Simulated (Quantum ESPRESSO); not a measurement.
## Magnetic state of Ba3Cr2O8 from several starts

Wanted: the moments of Ba3Cr2O8 and the energy of each order that was tried.

Main program and level: Quantum ESPRESSO 7.5; PBE with U = 3.5 eV on Cr d (ortho-atomic projectors); plane waves with GBRV 1.5 PBE potentials, no spin-orbit coupling.

## Step 1: The starting structure

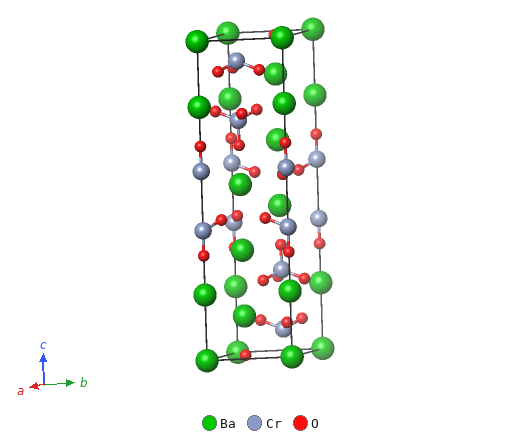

Start, viewed slightly off an axis; barium green, chromium light blue, oxygen red. This picture shows the conventional cell, with its axes. Some periodic images of atoms are drawn too.

The cell comes from the Crystallography Open Database.

## Step 2: Start 1: ferro ++

The signs are those of the starting moments on the seeded atoms, the atoms that are given a moment.

Input file pw.in:

```
&CONTROL
  calculation = 'scf'
  prefix = 'pwscf'
  outdir = './tmp'
  pseudo_dir = './pseudo'
  disk_io = 'nowf'
  tprnfor = .true.
  tstress = .true.
/
&SYSTEM
  ibrav = 0
  celldm(1) = 8
  nat = 13
  ntyp = 3
  ecutwfc = 40
  ecutrho = 280
  nbnd = 72
  occupations = 'smearing'
  smearing = 'fd'
  degauss = 0.00367493
  nspin = 2
  starting_magnetization(1) = 0
  starting_magnetization(2) = 0.2143
  starting_magnetization(3) = 0
/
&ELECTRONS
  conv_thr = 2.6d-08
  electron_maxstep = 150
  mixing_beta = 0.3
/
ATOMIC_SPECIES
Ba    137.3270 ba_pbe_v1.uspp.F.UPF
Cr     51.9961 cr_pbe_v1.5.uspp.F.UPF
O      15.9990 o_pbe_v1.2.uspp.F.UPF
CELL_PARAMETERS alat
   0.6785297866234    0.3917493549491    1.6840845529643
  -0.6785297866234    0.3917493549491    1.6840845529643
   0.0000000000000   -0.7834987099218    1.6840845529643
ATOMIC_POSITIONS crystal
Ba      0.0000000000    0.0000000000    0.0000000000
Ba      0.2059240000    0.2059240000    0.2059240000
Ba      0.7940760000    0.7940760000    0.7940760000
Cr      0.4070420000    0.4070420000    0.4070420000
Cr      0.5929580000    0.5929580000    0.5929580000
O       0.7270300000    0.2420700000    0.7270300000
O       0.7270300000    0.7270300000    0.2420700000
O       0.2420700000    0.7270300000    0.7270300000
O       0.2729700000    0.7579300000    0.2729700000
O       0.7579300000    0.2729700000    0.2729700000
O       0.2729700000    0.2729700000    0.7579300000
O       0.3287200000    0.3287200000    0.3287200000
O       0.6712800000    0.6712800000    0.6712800000
K_POINTS automatic
6 6 6 0 0 0
HUBBARD {ortho-atomic}
U Cr-3d 3.5000
```

Launch:

```
OMP_NUM_THREADS=1 mpirun -n 4 pw.x -nk 4 -in pw.in > pw.out
```

What it wrote:

```text
Program PWSCF v.7.5 starts

     Message from routine setup:
     using ibrav=0 with symmetry is DISCOURAGED, use correct ibrav instead

     K-points division:     npool     =       4
     Subspace diagonalization in iterative solution of the eigenvalue problem:

     G-vector sticks info
     --------------------
     sticks:   dense  smooth     PW     G-vecs:    dense   smooth      PW
     Sum        3337    1899    569               108629    46849    7607

     Using Slab Decomposition

     bravais-lattice index     =            0
     lattice parameter (alat)  =       8.0000  a.u.
     unit-cell volume          =    1375.1888 (a.u.)^3
     number of atoms/cell      =           13
     number of atomic types    =            3
     number of electrons       =       106.00
     number of Kohn-Sham states=           72
     kinetic-energy cutoff     =      40.0000  Ry
     charge density cutoff     =     280.0000  Ry
     scf convergence threshold =      2.6E-08
     mixing beta               =       0.3000
     number of iterations used =            8  plain     mixing
     Exchange-correlation= SLA  PW   PBE  PBE
                           (   1   4   3   4   0   0   0)
     Hubbard projectors: ortho-atomic
     Hubbard parameters of DFT+U (Dudarev formulation) in eV:
     U(Cr-3d) =  3.5000

     Internal variables: lda_plus_u =T, lda_plus_u_kind = 0

     Internal variables: orbital_resolved =F, hub_pot_fix =F, apply_U = F

     celldm(1)=   8.000000  celldm(2)=   0.000000  celldm(3)=   0.000000
     celldm(4)=   0.000000  celldm(5)=   0.000000  celldm(6)=   0.000000

     crystal axes: (cart. coord. in units of alat)
               a(1) = (   0.678530   0.391749   1.684085 )
               a(2) = (  -0.678530   0.391749   1.684085 )
               a(3) = (   0.000000  -0.783499   1.684085 )

     reciprocal axes: (cart. coord. in units 2 pi/alat)
               b(1) = (  0.736887  0.425442  0.197931 )
               b(2) = ( -0.736887  0.425442  0.197931 )
               b(3) = (  0.000000 -0.850884  0.197931 )

     PseudoPot. # 1 for Ba read from file:
     ba_pbe_v1.uspp.F.UPF
     Pseudo is Ultrasoft + core correction, Zval = 10.0
     Generated by new atomic code, or converted to UPF format
     Using radial grid of  907 points,  7 beta functions with:
                l(1) =   0
                l(2) =   0
                l(3) =   1
                l(4) =   1
                l(5) =   2
                l(6) =   2
                l(7) =   3
     Q(r) pseudized with  6 coefficients,  rinner =    1.700   1.700   1.700
                                                       1.700   1.700   1.700
                                                       1.700

     PseudoPot. # 2 for Cr read from file:
     cr_pbe_v1.5.uspp.F.UPF
     Pseudo is Ultrasoft + core correction, Zval = 14.0
     Generated by new atomic code, or converted to UPF format
     Using radial grid of  857 points,  6 beta functions with:
                l(1) =   0
                l(2) =   0
                l(3) =   1
                l(4) =   1
                l(5) =   2
                l(6) =   2
     Q(r) pseudized with  8 coefficients,  rinner =    0.950   0.950   0.950
                                                       0.950   0.950

     PseudoPot. # 3 for O  read from file:
     o_pbe_v1.2.uspp.F.UPF
     Pseudo is Ultrasoft + core correction, Zval =  6.0
     Generated by new atomic code, or converted to UPF format
     Using radial grid of  737 points,  5 beta functions with:
                l(1) =   0
                l(2) =   0
                l(3) =   1
                l(4) =   1
                l(5) =   2
     Q(r) pseudized with  8 coefficients,  rinner =    0.900   0.900   0.900
                                                       0.900   0.900

     atomic species   valence    mass     pseudopotential
     Ba               10.00   137.32700     Ba( 1.00)
     Cr               14.00    51.99610     Cr( 1.00)
     O                 6.00    15.99900     O ( 1.00)

     Starting magnetic structure
     atomic species   magnetization
     Ba              0.000
     Cr              0.214
     O               0.000

     12 Sym. Ops., with inversion, found

   Cartesian axes

     site n.     atom                  positions (alat units)
         1        Ba     tau(   1) = (   0.0000000   0.0000000   0.0000000  )
         2        Ba     tau(   2) = (   0.0000000  -0.0000000   1.0403803  )
         3        Ba     tau(   3) = (   0.0000000  -0.0000000   4.0118734  )
         4        Cr     tau(   4) = (  -0.0000000  -0.0000000   2.0564794  )
         5        Cr     tau(   5) = (   0.0000000  -0.0000000   2.9957742  )
         6        O      tau(   6) = (   0.3290598  -0.1899828   2.8564263  )
         7        O      tau(   7) = (   0.0000000   0.3799655   2.8564263  )
         8        O      tau(   8) = (  -0.3290598  -0.1899828   2.8564263  )
         9        O      tau(   9) = (  -0.3290598   0.1899828   2.1958273  )
        10        O      tau(  10) = (   0.3290598   0.1899828   2.1958273  )
        11        O      tau(  11) = (  -0.0000000  -0.3799655   2.1958273  )
        12        O      tau(  12) = (  -0.0000000  -0.0000000   1.6607768  )
        13        O      tau(  13) = (   0.0000000  -0.0000000   3.3914768  )

     number of k points=    32  Fermi-Dirac smearing, width (Ry)=  0.0037
                       cart. coord. in units 2pi/alat
        k(    1) = (   0.0000000   0.0000000   0.0000000), wk =   0.0046296
        k(    2) = (   0.0000000  -0.1418140   0.0329886), wk =   0.0277778
        k(    3) = (   0.0000000  -0.2836281   0.0659772), wk =   0.0277778
        k(    4) = (   0.0000000   0.4254421  -0.0989657), wk =   0.0138889
        k(    5) = (  -0.1228146  -0.0709070   0.0659772), wk =   0.0277778
        [... 27 further k-points ...]

     Dense  grid:   108629 G-vectors     FFT dimensions: (  80,  80,  80)

     Smooth grid:    46849 G-vectors     FFT dimensions: (  60,  60,  60)

     Check: negative core charge=   -0.000003
     Generating pointlists ...
     new r_m :   0.2559 (alat units)  2.0473 (a.u.) for type    1
     new r_m :   0.1632 (alat units)  1.3058 (a.u.) for type    2
     new r_m :   0.1632 (alat units)  1.3058 (a.u.) for type    3

     Initial potential from superposition of free atoms

     starting charge     103.9550, renormalised to     106.0000

     negative rho (up, down):  1.455E-01 1.451E-01

     STARTING HUBBARD OCCUPATIONS:

     =================== HUBBARD OCCUPATIONS ===================
     ------------------------ ATOM    4 ------------------------
     Tr[ns(  4)] (up, down, total) =   3.40000  0.00000  3.40000
     Atomic magnetic moment for atom   4 =   3.40000
     [... lines left out ...]
     ------------------------ ATOM    5 ------------------------
     Tr[ns(  5)] (up, down, total) =   3.40000  0.00000  3.40000
     Atomic magnetic moment for atom   5 =   3.40000
     [... lines left out ...]
     Number of occupied Hubbard levels =    6.8000

     Atomic wfc used for Hubbard projectors are orthogonalized

     Starting wfcs are   91 randomized atomic wfcs

     Self-consistent Calculation

     iteration #  1     ecut=    40.00 Ry     beta= 0.30
     Davidson diagonalization with overlap
     ethr =  1.00E-02,  avg # of iterations =  2.4

     =================== HUBBARD OCCUPATIONS ===================
     ------------------------ ATOM    4 ------------------------
     Tr[ns(  4)] (up, down, total) =   2.27044  0.73341  3.00385
     Atomic magnetic moment for atom   4 =   1.53703
     [... lines left out ...]
     ------------------------ ATOM    5 ------------------------
     Tr[ns(  5)] (up, down, total) =   2.27044  0.73341  3.00385
     Atomic magnetic moment for atom   5 =   1.53703
     [... lines left out ...]
     Number of occupied Hubbard levels =    6.0077

     negative rho (up, down):  1.413E-01 1.424E-01

     total energy              =    -819.83801106 Ry
     estimated scf accuracy    <       3.99473688 Ry

     total magnetization       =     2.00 Bohr mag/cell
     absolute magnetization    =     4.01 Bohr mag/cell

     iteration #  2     ecut=    40.00 Ry     beta= 0.30
     Davidson diagonalization with overlap
     ethr =  3.77E-03,  avg # of iterations =  2.0

     negative rho (up, down):  1.391E-01 1.409E-01

     total energy              =    -820.24527068 Ry
     estimated scf accuracy    <       4.46301912 Ry

     total magnetization       =     2.00 Bohr mag/cell
     absolute magnetization    =     4.44 Bohr mag/cell

     iteration #  3     ecut=    40.00 Ry     beta= 0.30
     Davidson diagonalization with overlap
     ethr =  3.77E-03,  avg # of iterations =  1.5

     negative rho (up, down):  1.359E-01 1.391E-01

     total energy              =    -820.82916790 Ry
     estimated scf accuracy    <       0.34479927 Ry

     total magnetization       =     2.00 Bohr mag/cell
     absolute magnetization    =     3.78 Bohr mag/cell

     [... further iterations left out ...]

     iteration # 12     ecut=    40.00 Ry     beta= 0.30
     Davidson diagonalization with overlap
     ethr =  8.39E-09,  avg # of iterations =  2.0

     negative rho (up, down):  1.309E-01 1.358E-01

     total energy              =    -820.89143804 Ry
     estimated scf accuracy    <       0.00000104 Ry

     total magnetization       =     2.00 Bohr mag/cell
     absolute magnetization    =     3.07 Bohr mag/cell

     iteration # 13     ecut=    40.00 Ry     beta= 0.30
     Davidson diagonalization with overlap
     ethr =  9.81E-10,  avg # of iterations =  2.0

     negative rho (up, down):  1.309E-01 1.358E-01

     total energy              =    -820.89143854 Ry
     estimated scf accuracy    <       0.00000012 Ry

     total magnetization       =     2.00 Bohr mag/cell
     absolute magnetization    =     3.06 Bohr mag/cell

     iteration # 14     ecut=    40.00 Ry     beta= 0.30
     Davidson diagonalization with overlap
     ethr =  1.12E-10,  avg # of iterations =  2.3

     negative rho (up, down):  1.309E-01 1.358E-01

     total energy              =    -820.89143869 Ry
     estimated scf accuracy    <       0.00000004 Ry

     total magnetization       =     2.00 Bohr mag/cell
     absolute magnetization    =     3.06 Bohr mag/cell

     iteration # 15     ecut=    40.00 Ry     beta= 0.30
     Davidson diagonalization with overlap
     ethr =  3.91E-11,  avg # of iterations =  2.4

     negative rho (up, down):  1.309E-01 1.358E-01

     Magnetic moment per site  (integrated on atomic sphere of radius R)
     atom   1 (R=0.256)  charge=  6.2627  magn= -0.0015
     atom   2 (R=0.256)  charge=  6.2730  magn=  0.0017
     atom   3 (R=0.256)  charge=  6.2730  magn=  0.0017
     atom   4 (R=0.163)  charge=  9.8523  magn=  0.9492
     atom   5 (R=0.163)  charge=  9.8523  magn=  0.9492
     atom   6 (R=0.163)  charge=  4.6113  magn= -0.0537
     atom   7 (R=0.163)  charge=  4.6113  magn= -0.0537
     atom   8 (R=0.163)  charge=  4.6113  magn= -0.0537
     atom   9 (R=0.163)  charge=  4.6113  magn= -0.0537
     atom  10 (R=0.163)  charge=  4.6113  magn= -0.0537
     atom  11 (R=0.163)  charge=  4.6113  magn= -0.0537
     atom  12 (R=0.163)  charge=  4.6082  magn= -0.0561
     atom  13 (R=0.163)  charge=  4.6082  magn= -0.0561

     End of self-consistent calculation

     =================== HUBBARD OCCUPATIONS ===================
     ------------------------ ATOM    4 ------------------------
     Tr[ns(  4)] (up, down, total) =   2.70545  1.45722  4.16267
     Atomic magnetic moment for atom   4 =   1.24822
     [... lines left out ...]
     ------------------------ ATOM    5 ------------------------
     Tr[ns(  5)] (up, down, total) =   2.70545  1.45722  4.16267
     Atomic magnetic moment for atom   5 =   1.24822
     [... lines left out ...]
     Number of occupied Hubbard levels =    8.3253

     [... lines left out ...]
     the Fermi energy is     9.2405 ev

!    total energy              =    -820.89143880 Ry
     estimated scf accuracy    <          8.2E-09 Ry
     smearing contrib. (-TS)   =      -0.00557942 Ry
     internal energy E=F+TS    =    -820.88585938 Ry

     The total energy is F=E-TS. E is the sum of the following terms:
     one-electron contribution =    -385.06184148 Ry
     hartree contribution      =     246.33038531 Ry
     xc contribution           =    -186.59104975 Ry
     ewald contribution        =    -496.10873537 Ry
     Hubbard energy            =       0.54538191 Ry

     total magnetization       =     2.00 Bohr mag/cell
     absolute magnetization    =     3.06 Bohr mag/cell

     convergence has been achieved in  15 iterations

     negative rho (up, down):  1.309E-01 1.358E-01

     Forces acting on atoms (cartesian axes, Ry/au):

     atom    1 type  1   force =    -0.00000000   -0.00000000   -0.00000000
     atom    2 type  1   force =    -0.00000000    0.00000000    0.00042619
     atom    3 type  1   force =    -0.00000000    0.00000000   -0.00042619
     atom    4 type  2   force =     0.00000000    0.00000000    0.01934873
     atom    5 type  2   force =     0.00000000   -0.00000000   -0.01934873
     atom    6 type  3   force =     0.00968607   -0.00559225   -0.00462025
     atom    7 type  3   force =     0.00000000    0.01118451   -0.00462025
     atom    8 type  3   force =    -0.00968607   -0.00559225   -0.00462025
     atom    9 type  3   force =    -0.00968607    0.00559225    0.00462025
     atom   10 type  3   force =     0.00968607    0.00559225    0.00462025
     atom   11 type  3   force =     0.00000000   -0.01118451    0.00462025
     atom   12 type  3   force =    -0.00000000    0.00000000   -0.03333445
     atom   13 type  3   force =    -0.00000000    0.00000000    0.03333445

     Total force =     0.062049     Total SCF correction =     0.000146

     Computing stress (Cartesian axis) and pressure

     negative rho (up, down):  1.309E-01 1.358E-01
          total   stress  (Ry/bohr**3)                   (kbar)     P=       39.81
   0.00024263   0.00000000  -0.00000000           35.69        0.00       -0.00
  -0.00000000   0.00024263   0.00000000           -0.00       35.69        0.00
   0.00000000   0.00000000   0.00032661            0.00        0.00       48.05

=------------------------------------------------------------------------------=
   JOB DONE.
=------------------------------------------------------------------------------=
```

Run time: 6.9 min. Hardware: 4 MPI ranks of Arm Neoverse V2, shared host; peak memory 1.8 GiB.

Spin moment in the atom's sphere by atom:

```
atom  spin moment in the atom's sphere (μB)
 Ba1                                 -0.002
 Ba2                                  0.002
 Ba3                                  0.002
 Cr4                                  0.949
 Cr5                                  0.949
  O6                                 -0.054
  O7                                 -0.054
  O8                                 -0.054
  O9                                 -0.054
 O10                                 -0.054
 O11                                 -0.054
 O12                                 -0.056
 O13                                 -0.056
```

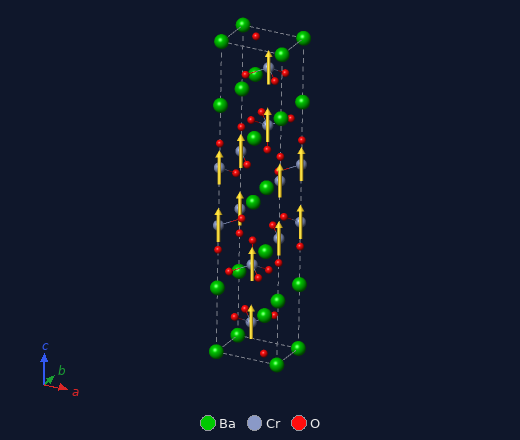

Spin moment in the atom's sphere as arrows, the longest 0.949 μB. Up and down stand for the sign. Arrows give size and sign along the axis of quantisation, drawn up and down the page. Some periodic images of atoms are drawn too.

This step gave:

```
smearing term TS       : 0.07591 eV
pressure               : 3.981 GPa
magnetization          : 2 μB
absolute magnetization : 3.061 μB
final state            : ferromagnetic
```

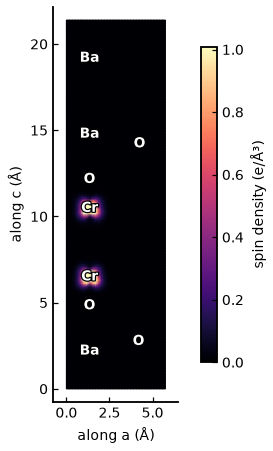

Spin density in the ac plane of the conventional cell at fractional y = 0.010, with atoms of Ba and Cr and O within 0.2 Å of it. The map starts off the cell's origin, so that atoms lie inside it.

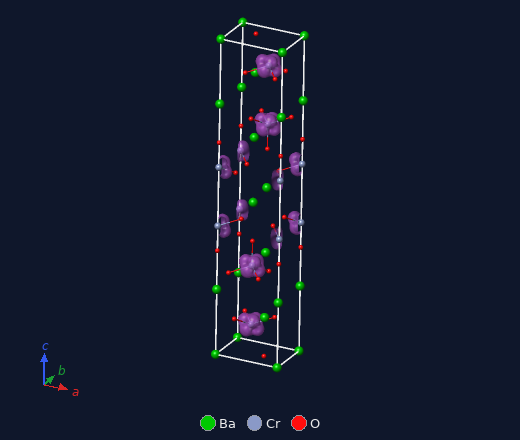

Surface of spin density = 0.098 e/Å³, which holds about 70 % of the integral of its size.

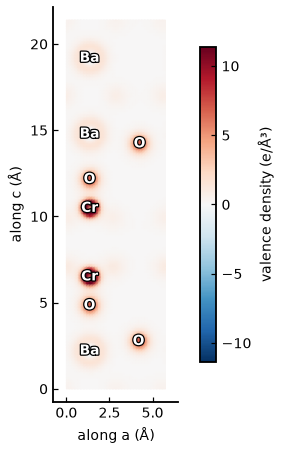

Valence density in the ac plane of the conventional cell at fractional y = 0.010, with atoms of Ba and Cr and O within 0.2 Å of it. It is the smooth field of the valence electrons, not physical close to the nuclei. The map starts off the cell's origin, so that atoms lie inside it.

[end of part 1 of 2]

[Logs and program files are shortened in this print: banners, set-up blocks, solver, clock and traceback lines can be left out without a mark of their own.]

[Logs are printed without paths, hosts, clocks, repeated set-up lines and the standing remarks that a program may print on its own settings, such as how far it seeks lower states.]

[Hosts, paths, dates, database ids (printed as entryN), source tags and the programs' standing remarks are cut or masked in the printed files.]

[Where a cell is said to come from a database of computed structures, the database is the Materials Project.]
